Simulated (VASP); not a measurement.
# Mesh, vacuum, cutoff and functional for the (0 0 1) face of VSe2, part 3 of 5

How far does the level below the vacuum of the (0 0 1) face of VSe2 depend on the numerical settings, and how far on the functional? The start is a cell from a database of measured crystal structures.

VASP 6.6.1, plane waves and PAW; the level of theory is named at each step.

Still holding for the runs below: The magnetic state follows from one typed start and may not be the lowest.

So far, highest filled level below the vacuum (eV): step 2 (the base run) 5.09; step 3 (another mesh, mesh points along a 3, k-mesh 3×3×1) 5.35.

The database entry behind the starting cell differs from later determinations by our own check (c about 0.5 % long), so it need not match the best structure at ambient conditions.

## (7) Another vacuum, vacuum width 5

Level of this step: PBEsol, spin-polarised from a ferromagnetic start; plane waves and PAW (Se, V) (VASP).

Too little vacuum lets the faces of neighbouring images overlap, and too much only costs plane waves.

INCAR reads:

```
SYSTEM = VSe2
PREC = Normal
ENCUT = 350
EDIFF = 1E-06
NELM = 120
ISMEAR = 0
SIGMA = 0.05
LREAL = .FALSE.
ALGO = Normal
GGA = PS
NBANDS = 29
ISPIN = 2
MAGMOM = 0 0 0 0 2 2
LASPH = .TRUE.
LMAXMIX = 4
LORBIT = 11
LWAVE = .FALSE.
LCHARG = .FALSE.
KPAR = 4
IDIPOL = 3
LDIPOL = .TRUE.
DIPOL = 0.5 0.5 0.5
LVHAR = .TRUE.
LVACPOTAV = .TRUE.
```

POSCAR reads:

```
VSe2
1.0
    3.3550020656      0.0000000000      0.0000000000
   -1.6775010328      2.9055170186      0.0000000000
    0.0000000000      0.0000000000     14.2009999709
Se V
4 2
Direct
    0.6666666700      0.3333333300      0.1760439409
    0.3333333300      0.6666666700      0.3920146470
    0.6666666700      0.3333333300      0.6079853530
    0.3333333300      0.6666666700      0.8239560591
    0.0000000000      0.0000000000      0.2840292940
    0.0000000000      0.0000000000      0.7159707060
```

KPOINTS reads:

```
Automatic mesh
0
Gamma
9 9 1
0 0 0
```

The projector-augmented-wave data sets are Se and V (PBE family, release 64).

Command:

```
$ mpirun -np 4 vasp_std
```

The log of the run:

```text
[... set-up lines as in an earlier step ...]
 entering main loop
       N       E                     dE             d eps       ncg     rms          rms(c)
DAV:   1     0.237514069033E+03    0.23751E+03   -0.97808E+03  1392   0.796E+02
DAV:   2    -0.493878052397E+01   -0.24245E+03   -0.22566E+03  1397   0.216E+02
DAV:   3    -0.424657944868E+02   -0.37527E+02   -0.34691E+02  1980   0.896E+01
DAV:   4    -0.442272868645E+02   -0.17615E+01   -0.17519E+01  1963   0.230E+01
DAV:   5    -0.442582652009E+02   -0.30978E-01   -0.30969E-01  1844   0.289E+00    0.245E+01
DAV:   6    -0.486559522529E+02   -0.43977E+01   -0.29045E+01  2051   0.742E+01    0.302E+01
DAV:   7    -0.408994560395E+02    0.77565E+01   -0.58708E+01  1912   0.110E+02    0.128E+01
DAV:   8    -0.392843729614E+02    0.16151E+01   -0.65400E+00  2077   0.164E+01    0.640E+00
DAV:   9    -0.388077331181E+02    0.47664E+00   -0.38082E-01  2211   0.750E+00    0.360E+00
DAV:  10    -0.387358175162E+02    0.71916E-01   -0.10809E-01  2054   0.382E+00    0.222E+00
DAV:  11    -0.387873281298E+02   -0.51511E-01   -0.40695E-01  1868   0.793E+00    0.191E+00
DAV:  12    -0.387414503944E+02    0.45878E-01   -0.64604E-02  1991   0.339E+00    0.682E-01
DAV:  13    -0.387386418473E+02    0.28085E-02   -0.68972E-03  2148   0.617E-01    0.345E-01
DAV:  14    -0.387381416854E+02    0.50016E-03   -0.24400E-03  2083   0.500E-01    0.119E-01
DAV:  15    -0.387382770221E+02   -0.13534E-03   -0.23160E-04  2148   0.127E-01    0.637E-02
DAV:  16    -0.387383631963E+02   -0.86174E-04   -0.52767E-05  1691   0.679E-02    0.318E-02
DAV:  17    -0.387384061419E+02   -0.42946E-04   -0.30402E-05  1733   0.381E-02    0.297E-02
DAV:  18    -0.387384017679E+02    0.43740E-05   -0.16345E-05  2024   0.583E-02    0.101E-02
DAV:  19    -0.387384023625E+02   -0.59459E-06   -0.27645E-06  1435   0.120E-02
 -----------------------------------------------------------------------------
|                                                                             |
|           W    W    AA    RRRRR   N    N  II  N    N   GGGG   !!!           |
|           W    W   A  A   R    R  NN   N  II  NN   N  G    G  !!!           |
|           W    W  A    A  R    R  N N  N  II  N N  N  G       !!!           |
|           W WW W  AAAAAA  RRRRR   N  N N  II  N  N N  G  GGG   !            |
|           WW  WW  A    A  R   R   N   NN  II  N   NN  G    G                |
|           W    W  A    A  R    R  N    N  II  N    N   GGGG   !!!           |
|                                                                             |
|     The minimum charge density times volume of the cell along the axis      |
|     of the dipole correction is larger 1E-1, which could mean that your     |
|     workfunction is not accurate as there is no field free region in        |
|     your cell. Please consider either increasing the size of your cell      |
|     along the dipole correction (vacuum dimension) or perhaps               |
|     increasing the precision of your calculation.                           |
|                                                                             |
 -----------------------------------------------------------------------------

 [... a notice as in an earlier step ...]

   1 F= -.38738402E+02 E0= -.38736431E+02  d E =-.394297E-02  mag=     1.3529
 -----------------------------------------------------------------------------
|                                                                             |
|           W    W    AA    RRRRR   N    N  II  N    N   GGGG   !!!           |
|           W    W   A  A   R    R  NN   N  II  NN   N  G    G  !!!           |
|           W    W  A    A  R    R  N N  N  II  N N  N  G       !!!           |
|           W WW W  AAAAAA  RRRRR   N  N N  II  N  N N  G  GGG   !            |
|           WW  WW  A    A  R   R   N   NN  II  N   NN  G    G                |
|           W    W  A    A  R    R  N    N  II  N    N   GGGG   !!!           |
|                                                                             |
|     The minimum charge density times volume of the cell along the axis      |
|     of the dipole correction is larger 1E-1, which could mean that your     |
|     workfunction is not accurate as there is no field free region in        |
|     your cell. Please consider either increasing the size of your cell      |
|     along the dipole correction (vacuum dimension) or perhaps               |
|     increasing the precision of your calculation.                           |
|                                                                             |
 -----------------------------------------------------------------------------

 [... a notice as in an earlier step ...]
```

The job ended after 13 s (4 MPI ranks of Intel Xeon Platinum 8488C (Sapphire Rapids), shared host; peak memory 0.7 GiB; 50 s of CPU time).

Parts of OUTCAR (step 7):

```text
   ENCUT  =  350.0 eV  25.72 Ry    5.07 a.u.   5.12  5.12 21.66*2*pi/ulx,y,z

   NELECT =      34.0000    total number of electrons

 E-fermi :   3.2358

 spin component 1
 k-point     1 :       0.0000    0.0000    0.0000
  band No.  band energies     occupation
    ...
     13       2.7177      1.00000
     14       2.7177      1.00000
     15       2.7211      1.00000
     16       2.7211      1.00000
     17       2.8601      1.00000
     18       3.4029      0.00000
     19       3.9702      0.00000
     20       3.9702      0.00000
     21       4.0558      0.00000
     22       4.0558      0.00000
    ...

 k-point     2 :       0.1111    0.0000    0.0000
  band No.  band energies     occupation
    ...
     14       2.3768      1.00000
     15       2.4189      1.00000
     16       2.4440      1.00000
     17       2.7935      1.00000
     18       3.0342      1.00000
     19       3.7965      0.00000
     20       4.1099      0.00000
     21       4.1390      0.00000
     22       4.1970      0.00000
     23       5.7335      0.00000
    ...

  Total       -2.3403577     -2.3403577      0.5188272      0.0000000     -0.0000000     -0.0000000
  in kB      -27.0867982    -27.0867982      6.0047952      0.0000000     -0.0000000     -0.0000000
  external PRESSURE =     -16.0562670 kB  Pullay stress =       0.0000000 kB

 POSITION                                       TOTAL-FORCE (eV/Angst)
 -----------------------------------------------------------------------------------
      1.67750      0.96851      2.50000         0.000000      0.000000     -0.154854
     -0.00000      1.93701      5.56700         0.000000      0.000000      0.098292
      1.67750      0.96851      8.63400        -0.000000     -0.000000     -0.098292
     -0.00000      1.93701     11.70100        -0.000000     -0.000000      0.154854
      0.00000      0.00000      4.03350         0.000000     -0.000000      0.092551
      0.00000      0.00000     10.16750         0.000000      0.000000     -0.092551
 -----------------------------------------------------------------------------------
    total drift:                                0.000000      0.000000      0.000000

  FREE ENERGIE OF THE ION-ELECTRON SYSTEM (eV)
  ---------------------------------------------------
  free  energy   TOTEN  =       -38.7384023625 eV

  energy  without entropy=      -38.7344593897  energy(sigma->0) =      -38.73643088

 magnetization (x)
# of ion       s       p       d       tot
------------------------------------------
    1       -0.001  -0.042   0.004  -0.039
    2       -0.000  -0.040   0.004  -0.036
    3       -0.000  -0.040   0.004  -0.036
    4       -0.001  -0.042   0.004  -0.039
    5        0.011   0.007   0.709   0.727
    6        0.011   0.007   0.709   0.727
--------------------------------------------------
tot          0.019  -0.151   1.434   1.302

[... 3 parts as in an earlier step ...]

[... 19 further parts left out ...]
```

This step gave:

- electronic cycles: 19
- free energy (TOTEN): -38.74 eV
- energy at zero smearing: -38.74 eV
- Fermi energy: 3.236 eV
- moment of the cell, from the last line of the log: 1.35 μB

Spin moment in the PAW sphere by atom:

```csv
atom,spin moment in the PAW sphere (μB)
Se1,-0.039
Se2,-0.036
Se3,-0.036
Se4,-0.039
V5,0.727
V6,0.727
```

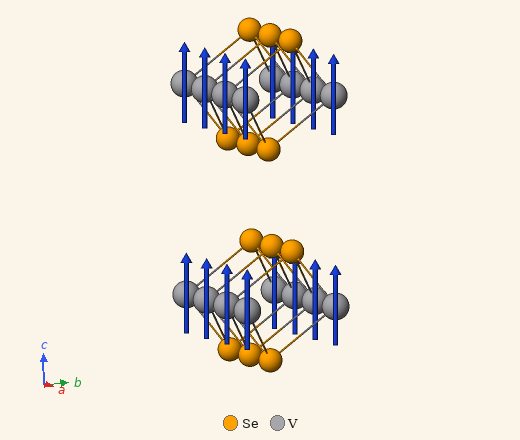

Spin moment in the PAW sphere as arrows, the longest 0.727 μB. Up and down stand for the sign. Arrows give size and sign along the axis of quantisation, drawn up and down the page. 3×1×1 cells are drawn. Some periodic images of atoms are drawn too.

Force by atom:

| atom | x (eV/Å) | y (eV/Å) | z (eV/Å) | size |
| --- | --- | --- | --- | --- |
| Se1 | 0.000 | 0.000 | -0.155 | 0.155 |
| Se2 | 0.000 | 0.000 | 0.098 | 0.098 |
| Se3 | 0.000 | 0.000 | -0.098 | 0.098 |
| Se4 | 0.000 | 0.000 | 0.155 | 0.155 |
| V5 | 0.000 | 0.000 | 0.093 | 0.093 |
| V6 | 0.000 | 0.000 | -0.093 | 0.093 |

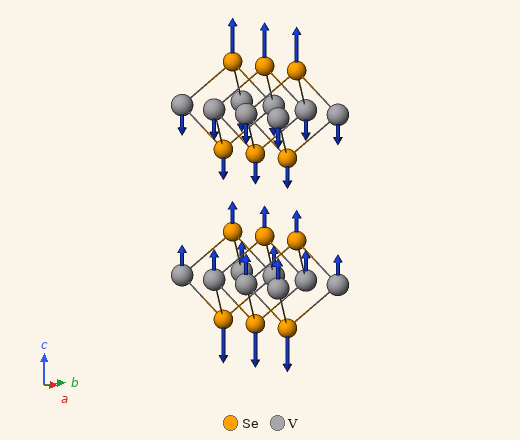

Force as arrows, the longest 0.155 eV/Å. 3×1×1 cells are drawn. Some periodic images of atoms are drawn too.

The program found no flat vacuum in this gap and printed no vacuum level, so no level below the vacuum can be given.

## (8) Another vacuum, vacuum width 8

INCAR is that of step 7.

POSCAR reads:

```
VSe2
1.0
    3.3550020656      0.0000000000      0.0000000000
   -1.6775010328      2.9055170186      0.0000000000
    0.0000000000      0.0000000000     17.2009999709
Se V
4 2
Direct
    0.6666666700      0.3333333300      0.2325446199
    0.3333333300      0.6666666700      0.4108482066
    0.6666666700      0.3333333300      0.5891517934
    0.3333333300      0.6666666700      0.7674553801
    0.0000000000      0.0000000000      0.3216964133
    0.0000000000      0.0000000000      0.6783035867
```

KPOINTS is that of step 7.

Command:

```
$ mpirun -np 4 vasp_std
```

The log of the run:

```text
[... set-up lines as in an earlier step ...]
 entering main loop
       N       E                     dE             d eps       ncg     rms          rms(c)
DAV:   1     0.251207648849E+03    0.25121E+03   -0.96599E+03  1392   0.767E+02
DAV:   2    -0.782005299659E+00   -0.25199E+03   -0.23361E+03  1412   0.212E+02
DAV:   3    -0.420451347399E+02   -0.41263E+02   -0.38478E+02  1942   0.929E+01
DAV:   4    -0.441848892798E+02   -0.21398E+01   -0.21114E+01  1844   0.252E+01
[...]
DAV:  21    -0.387412848799E+02   -0.99436E-05   -0.21846E-06  1349   0.166E-02    0.378E-03
DAV:  22    -0.387412873542E+02   -0.24743E-05   -0.57574E-07  1109   0.734E-03    0.280E-03
DAV:  23    -0.387412883443E+02   -0.99010E-06   -0.28790E-07  1018   0.366E-03
 [... a notice as in an earlier step ...]

   1 F= -.38741288E+02 E0= -.38739449E+02  d E =-.367841E-02  mag=     1.3670
```

Wall time 17 s (4 MPI ranks); peak memory 0.76 GiB.

OUTCAR, selected parts (step 8):

```text
  Total       -2.3188197     -2.3188197      0.4814003      0.0000000      0.0000000     -0.0000000
  in kB      -22.1568311    -22.1568311      4.5998858      0.0000000      0.0000000     -0.0000000
  external PRESSURE =     -13.2379255 kB  Pullay stress =       0.0000000 kB

 POSITION                                       TOTAL-FORCE (eV/Angst)
 -----------------------------------------------------------------------------------
      1.67750      0.96851      4.00000         0.000000      0.000000     -0.148684
     -0.00000      1.93701      7.06700         0.000000      0.000000      0.096425
      1.67750      0.96851     10.13400        -0.000000      0.000000     -0.096425
     -0.00000      1.93701     13.20100        -0.000000      0.000000      0.148684
      0.00000      0.00000      5.53350        -0.000000     -0.000000      0.092169
      0.00000      0.00000     11.66750        -0.000000      0.000000     -0.092169
 -----------------------------------------------------------------------------------
    total drift:                                0.000000      0.000000      0.000000

  FREE ENERGIE OF THE ION-ELECTRON SYSTEM (eV)
  ---------------------------------------------------
  free  energy   TOTEN  =       -38.7412883443 eV

  energy  without entropy=      -38.7376099385  energy(sigma->0) =      -38.73944914

 magnetization (x)
# of ion       s       p       d       tot
------------------------------------------
    1       -0.001  -0.042   0.004  -0.039
    2       -0.000  -0.040   0.004  -0.036
    3       -0.000  -0.040   0.004  -0.036
    4       -0.001  -0.042   0.004  -0.039
    5        0.011   0.007   0.716   0.734
    6        0.011   0.007   0.716   0.734
--------------------------------------------------
tot          0.019  -0.151   1.448   1.317

[... 1 part as in an earlier step ...]

[... 2 further parts left out ...]
[key lines of the parts left out:]
E-fermi :   1.7877
```

Against the base run its depth below the vacuum changes by -0.04 eV and the energy by +0.2 meV an atom.

## (9) Another vacuum, vacuum width 24

INCAR is that of step 8.

POSCAR reads:

```
VSe2
1.0
    3.3550020656      0.0000000000      0.0000000000
   -1.6775010328      2.9055170186      0.0000000000
    0.0000000000      0.0000000000     33.2009999709
Se V
4 2
Direct
    0.6666666700      0.3333333300      0.3614348969
    0.3333333300      0.6666666700      0.4538116323
    0.6666666700      0.3333333300      0.5461883677
    0.3333333300      0.6666666700      0.6385651031
    0.0000000000      0.0000000000      0.4076232646
    0.0000000000      0.0000000000      0.5923767354
```

KPOINTS is that of step 8.

Command:

```
$ mpirun -np 4 vasp_std
```

The log of the run:

```text
[... set-up lines as in an earlier step ...]
 entering main loop
       N       E                     dE             d eps       ncg     rms          rms(c)
DAV:   1     0.269923580992E+03    0.26992E+03   -0.89151E+03  1392   0.676E+02
DAV:   2     0.656348684424E+01   -0.26336E+03   -0.24300E+03  1595   0.188E+02
DAV:   3    -0.417512430172E+02   -0.48315E+02   -0.45760E+02  2009   0.929E+01
DAV:   4    -0.441839425147E+02   -0.24327E+01   -0.23836E+01  1919   0.261E+01
[...]
DAV:  33    -0.387432396852E+02   -0.50704E-05   -0.16474E-07  1058   0.350E-03    0.137E-03
DAV:  34    -0.387432414034E+02   -0.17183E-05   -0.11928E-07   995   0.286E-03    0.888E-04
DAV:  35    -0.387432415788E+02   -0.17532E-06   -0.42325E-08   966   0.957E-04
 [... a notice as in an earlier step ...]

   1 F= -.38743242E+02 E0= -.38741403E+02  d E =-.367746E-02  mag=     1.3673
```

It took 45 s on 4 MPI ranks; peak memory 1.1 GiB; 2.9 min of CPU time.

OUTCAR, selected parts (step 9):

```text
  Total       -2.3222548     -2.3222548      0.4766846      0.0000000      0.0000000      0.0000000
  in kB      -11.4961671    -11.4961671      2.3597954      0.0000000      0.0000000      0.0000000
  external PRESSURE =      -6.8775130 kB  Pullay stress =       0.0000000 kB

 POSITION                                       TOTAL-FORCE (eV/Angst)
 -----------------------------------------------------------------------------------
      1.67750      0.96851     12.00000         0.000000     -0.000000     -0.149745
     -0.00000      1.93701     15.06700         0.000000      0.000000      0.098395
      1.67750      0.96851     18.13400        -0.000000      0.000000     -0.098395
     -0.00000      1.93701     21.20100        -0.000000      0.000000      0.149745
      0.00000      0.00000     13.53350         0.000000     -0.000000      0.092579
      0.00000      0.00000     19.66750         0.000000      0.000000     -0.092579
 -----------------------------------------------------------------------------------
    total drift:                               -0.000000     -0.000000      0.000000

  FREE ENERGIE OF THE ION-ELECTRON SYSTEM (eV)
  ---------------------------------------------------
  free  energy   TOTEN  =       -38.7432415788 eV

  energy  without entropy=      -38.7395641229  energy(sigma->0) =      -38.74140285

[... 2 parts as in an earlier step ...]

[... 2 further parts left out ...]
[key lines of the parts left out:]
E-fermi :  -1.5259
```

Against the base run its depth below the vacuum changes by +0.00 eV and the energy by -0.1 meV an atom.

## (10) Side by side

Times are for 4 MPI ranks of Intel Xeon Platinum 8488C (Sapphire Rapids), shared host. The series side by side:

```csv
no.,vacuum width,electronic cycles,pressure (GPa),"moment of the cell, from the last line of the log (μB)",time,memory (GiB)
1,5,19,-1.606,1.35,13 s,0.7
2,8,23,-1.324,1.37,17 s,0.76
3,24,35,-0.6878,1.37,45 s,1.1
```

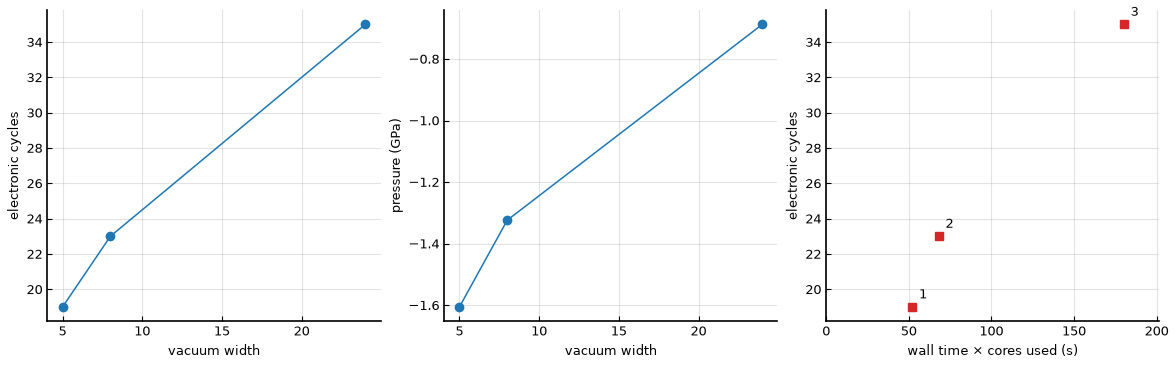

The series as plots; the last panel sets the first result against cost, with the runs numbered as in the table.

## (11) A lower cutoff, ENCUT 210

A lower cutoff is cheaper, and the test is whether a potential difference survives it better than the total energy.

INCAR: that of step 9 with these lines changed.

```diff
@@ -2,3 +2,3 @@
 PREC = Normal
-ENCUT = 350
+ENCUT = 210
 EDIFF = 1E-06
```

POSCAR reads:

```
VSe2
1.0
    3.3550020656      0.0000000000      0.0000000000
   -1.6775010328      2.9055170186      0.0000000000
    0.0000000000      0.0000000000     24.2010000000
Se V
4 2
Direct
    0.6666666700      0.3333333300      0.3099045500
    0.3333333300      0.6666666700      0.4366348500
    0.6666666700      0.3333333300      0.5633651500
    0.3333333300      0.6666666700      0.6900954500
    0.0000000000      0.0000000000      0.3732697000
    0.0000000000      0.0000000000      0.6267303000
```

KPOINTS is that of step 9.

Command:

```
$ mpirun -np 4 vasp_std
```

The log of the run:

```text
[... set-up lines as in an earlier step ...]
 entering main loop
       N       E                     dE             d eps       ncg     rms          rms(c)
DAV:   1     0.198042094102E+03    0.19804E+03   -0.72690E+03  1400   0.483E+02
DAV:   2    -0.105397530111E+02   -0.20858E+03   -0.19301E+03  1517   0.173E+02
DAV:   3    -0.427993472275E+02   -0.32260E+02   -0.30961E+02  1860   0.738E+01
DAV:   4    -0.441888892623E+02   -0.13895E+01   -0.13839E+01  1747   0.202E+01
[...]
DAV:  29    -0.387393140400E+02   -0.70468E-05   -0.17723E-07  1041   0.250E-03    0.151E-03
DAV:  30    -0.387393208815E+02   -0.68415E-05   -0.16049E-07  1065   0.242E-03    0.147E-03
DAV:  31    -0.387393218457E+02   -0.96427E-06   -0.45408E-08   981   0.135E-03
 [... a notice as in an earlier step ...]

   1 F= -.38739322E+02 E0= -.38737480E+02  d E =-.368406E-02  mag=     1.3683
```

Run time: 16 s. Hardware: 4 MPI ranks; peak memory 0.63 GiB; 63 s of CPU time.

OUTCAR, selected parts (step 11):

```text
  Total       -2.8534997     -2.8534997     -0.1080786     -0.0000000      0.0000000      0.0000000
  in kB      -19.3793358    -19.3793358     -0.7340082     -0.0000000      0.0000000      0.0000000
  external PRESSURE =     -13.1642266 kB  Pullay stress =       0.0000000 kB

 POSITION                                       TOTAL-FORCE (eV/Angst)
 -----------------------------------------------------------------------------------
      1.67750      0.96851      7.50000        -0.000000     -0.000000     -0.157740
     -0.00000      1.93701     10.56700         0.000000      0.000000      0.106663
      1.67750      0.96851     13.63400         0.000000      0.000000     -0.106663
     -0.00000      1.93701     16.70100         0.000000      0.000000      0.157740
      0.00000      0.00000      9.03350        -0.000000      0.000000      0.092205
      0.00000      0.00000     15.16750         0.000000      0.000000     -0.092205
 -----------------------------------------------------------------------------------
    total drift:                                0.000000     -0.000000      0.000000

  FREE ENERGIE OF THE ION-ELECTRON SYSTEM (eV)
  ---------------------------------------------------
  free  energy   TOTEN  =       -38.7393218457 eV

  energy  without entropy=      -38.7356377901  energy(sigma->0) =      -38.73747982

 magnetization (x)
# of ion       s       p       d       tot
------------------------------------------
    1       -0.001  -0.043   0.004  -0.039
    2       -0.000  -0.041   0.004  -0.037
    3       -0.000  -0.041   0.004  -0.037
    4       -0.001  -0.043   0.004  -0.039
    5        0.011   0.007   0.716   0.735
    6        0.011   0.007   0.716   0.735
--------------------------------------------------
tot          0.020  -0.152   1.450   1.317

[... 1 part as in an earlier step ...]

[... 2 further parts left out ...]
[key lines of the parts left out:]
E-fermi :  -0.1987
```

Numbers from this step:

```
electronic cycles                          : 31
Fermi energy                               : -0.1987 eV
vacuum levels                              : 4.883, 4.883 eV
work functions of the upper and lower face : 5.082, 5.082 eV
highest filled level below the vacuum      : 5.082 eV
```

Against the base run its depth below the vacuum changes by -0.00 eV and the energy by +0.5 meV an atom.

(Part 3 of 5 ends here.)

[Lines on the potential files, build, host, timing and source positions are cut from VASP's logs without a mark.]

[Logs are printed without paths, hosts, clocks, repeated set-up lines and the standing remarks that a program may print on its own settings, such as how far it seeks lower states.]

[Hosts, paths, dates, database ids (printed as entryN), source tags and the programs' standing remarks are cut or masked in the printed files.]

[Runs that stopped without an error message from VASP are left out.]

[In band tables of VASP the shares of atoms and orbitals are scaled to a sum of 1 inside the atoms' spheres.]
